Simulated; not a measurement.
## Rb2NiF4: the spin model worked by hand

Given the computed couplings of Rb2NiF4, work out by hand what they imply, and check the program's own numbers.

Method: PBEsol with U = 3.6 eV on Ni d; plane-wave spin-polarised DFT, collinear, default PAW files, exchange couplings from one run's states.

In doubt: couplings from runs with rigid moments are approximate, which bears on exchange couplings and what follows from them.

## 1. Starting point

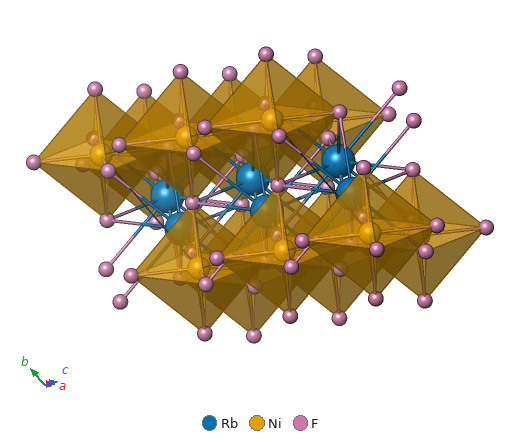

The cell as given, slightly off an axis (rubidium blue, nickel orange, fluorine pink). Some periodic images of atoms are drawn too.

## 2. Given

Contents of input.yaml:

```yaml
crystal:
  lattice:
    - [-2.0418548, 2.0418548, 6.8287719]
    - [2.0418548, -2.0418548, 6.8287719]
    - [4.0837096, 4.0837096, -13.6575438]
  atoms:
    - { symbol: Rb, position: [0.64648318, 0.64648318, 0.0] }
    - { symbol: Rb, position: [0.64648318, 0.64648318, 0.5] }
    - { symbol: Rb, position: [0.35351682, 0.35351682, 0.0] }
    - { symbol: Rb, position: [0.35351682, 0.35351682, 0.5] }
    - { symbol: Ni, position: [0.0, 0.0, 0.0], spin: 1.7 }
    - { symbol: Ni, position: [0.0, 0.0, 0.5], spin: -1.7 }
    - { symbol: F, position: [0.0, 0.5, 0.25] }
    - { symbol: F, position: [0.0, 0.5, 0.75] }
    - { symbol: F, position: [0.5, 0.0, 0.25] }
    - { symbol: F, position: [0.5, 0.0, 0.75] }
    - { symbol: F, position: [0.85382885, 0.85382885, 0.0] }
    - { symbol: F, position: [0.85382885, 0.85382885, 0.5] }
    - { symbol: F, position: [0.14617115, 0.14617115, 0.0] }
    - { symbol: F, position: [0.14617115, 0.14617115, 0.5] }
magnetization:
  spin_polarized: true
kpoints:
  mp_grid: { grid: [10, 10, 5] }
  band_path:
    path:
      - [0.0, 0.0, 0.0]
      - [-0.5, -0.5, 1.0]
      - [-0.2947027769, -0.7052972231, 1.0]
      - [0.2947027769, -0.2947027769, 0.0]
      - [0.0, 0.0, 0.0]
      - [0.0, 0.0, -0.5]
      - [0.2947027769, -0.2947027769, -0.5]
    npoints: 11
hamiltonian:
  xc: pbesol
  hubbard:
    sites: [{ species: Ni, l: d, u_eff: 3.6, starting_ns: occupation_matrices }]
    projectors: ortho-atomic
scf:
  occupations: { method: fermi_dirac, width: 0.1 }
  lower_state_search: "off"
output:
  write_bands: true
  eigenstates:
    nscf_kmesh: { grid: [10, 10, 5] }
    top_band: c128
    exchange_couplings: { magnetic: [{ species: Ni }], moments: rigid }
checkpoint:
  read: ground.run
```

Started as:

```bash
> dft run input.yaml --threads 4 --pin off --max-ram 8192MiB --backend cpu --events-out ev --progress --plain --runs-dir out
```

Numbers of over 12 decimals in the logs are rounded to 6 here.

The log of the run:

```text
[...]
k-point 0 ↑: bands = [... 60 lower, 3.7846, 3.8926, 3.9937, 4.0011, 8.1657, 8.2648, 9.2116, 11.6025, ... 12 higher]
  k-point 1 ↑: bands = [... 60 lower, 3.7719, 3.9467, 3.9555, 3.9841, 8.1898, 8.1898, 9.5651, 11.7737, ... 12 higher]
  k-point 2 ↑: bands = [... 60 lower, 3.7223, 3.8909, 3.9550, 4.0278, 8.0716, 8.2190, 10.4585, 11.5497, ... 12 higher]
  k-point 92 ↓: bands = [... 60 lower, 3.7263, 3.8895, 3.9584, 4.0549, 8.0695, 8.2276, 11.1913, 11.6752, ... 12 higher]
Occupation matrices written to <dir>
[key lines of the parts left out:]
SCF converged after 14 iterations
Magnetization: 0.0000 μB (64.0000 up, 64.0000 down)
Free energy (F): -30890.441555 eV
Fermi energy:    6.049375 eV
```

It took 6.4 min on 4 threads of Arm Neoverse V1, shared host; peak memory 5.2 GiB; 25 min of CPU time.

This run about the antiferromagnetic state, at rigid moments, gave the couplings below. The convention is E = −Σ J_ij e_i·e_j over ordered pairs of unit vectors, so every pair counts twice and J > 0 favours parallel moments. The Ni atoms that carry the moments see the same couplings, so one of them stands for all; s is +1 for neighbours whose moment is parallel in this state and −1 for opposed ones.

| distance (Å) | neighbours z | s | J (meV) |
| --- | --- | --- | --- |
| 4.08 | 4 | -1 | -8.59 |
| 5.78 | 4 | +1 | -0.0428 |

Shells beyond 5.78 Å are left out: from this cut on the running sum stays, over the next shells, within 2.5 % of the sum out to 11.0 Å, so closeness to the program's value is partly built in; the exercise shows the formula.

## 3. The molecular field

In mean field each spin sees h = 2 J₀ m along its own direction, with J₀ = Σ z s J (the 2 comes from counting each pair twice). For classical unit spins m = coth x − 1/x with x = h/k_BT, which is x/3 for small x, so order sets in at k_BT = 2 J₀/3.

| distance (Å) | z × s × J | term (meV) | running J₀ (meV) | 2 J₀/3k_B (K) |
| --- | --- | --- | --- | --- |
| 4.08 | 4 × (-1) × (-8.59) | 34.4 | 34.4 | 266 |
| 5.78 | 4 × (+1) × (-0.0428) | -0.171 | 34.2 | 265 |

With k_B = 0.08617 meV/K: T = 2 × 34.19 / (3 × 0.08617) = 265 K. The program, summing all shells, gives 268 K.

## 4. Energies of other orders

The energy of a collinear order is −Σ z s J a spin, with the signs s of that order. Summed by program over every pair out to 11.0 Å, against the free energies of self-consistent runs at a smearing of 0.1 eV (meV a magnetic atom, above «antiferro q=(0,0,1/2) +−»; q in fractions of the reciprocal vectors of the smallest cell):

| typed order | from the couplings | self-consistent | largest moment (μB) |
| --- | --- | --- | --- |
| antiferro q=(0,1/2,0) +− | 34.0 | 33.5 | 1.69 |
| ferro + | 68.7 | 69.1 | 1.71 |

## 5. Outcome

```yaml
j0_from_the_table: 34.2 meV
mean_field_temperature_by_hand: 265 K
mean_field_temperature_of_the_program: 268 K
```

What this shows: The table gives J₀ = 34.2 meV and a mean-field temperature of 265 K, 1.3 % from the program's value. Summed by distance, the neighbours at 4.08 Å support the order most, with 34.4 meV. The couplings miss the energies of the other orders by up to 1 %; leaving out the last 1 Å of pairs moves the sums by under 0.01 meV. Couplings as large as those listed do not join the spins in all three directions, so the real order hangs on weaker ones, and an isotropic model of layers or chains alone would not order above 0 K. Mean field leaves out fluctuations and overshoots; the program gave no Tyablikov temperature for this state.

**Limits.** In sibling runs with other settings (doping; 5 of 5 at rigid moments) the mean-field temperature, where this order stays the lowest by its couplings, runs from 76.2 to 181 K; it is not, or not firmly, in 3 (-0.5 electrons a cell, +0.5 electrons a cell and -1 electrons a cell). This exercise is set only for crystals whose listed pairs give the program's mean-field value within 4 %, so that agreement is no test of the method. Temperatures are for classical spins of fixed length. Couplings at rigid moments can miss size and sign. The cell is a computed entry of a database, at its computed volume; whether it is the phase that this substance takes at low temperature was not checked, so the results belong to this structure alone. Left out of this account: 1 Monte Carlo run that failed a check (kept pairs that miss the full mean field or do not join the spins in all directions, a cold end out of equilibrium, or a doubtful anisotropy). The program's own search for lower states was off in the run that this rests on.

[Logs and program files are shortened in this print: banners, set-up blocks, solver, clock and traceback lines can be left out without a mark of their own.]

[Logs are printed without paths, hosts, clocks, repeated set-up lines and the standing remarks that a program may print on its own settings, such as how far it seeks lower states.]

[Hosts, paths, dates, database ids (printed as entryN), source tags and the programs' standing remarks are cut or masked in the printed files.]

[Where a cell is said to come from a database of computed structures, the database is the Materials Project.]
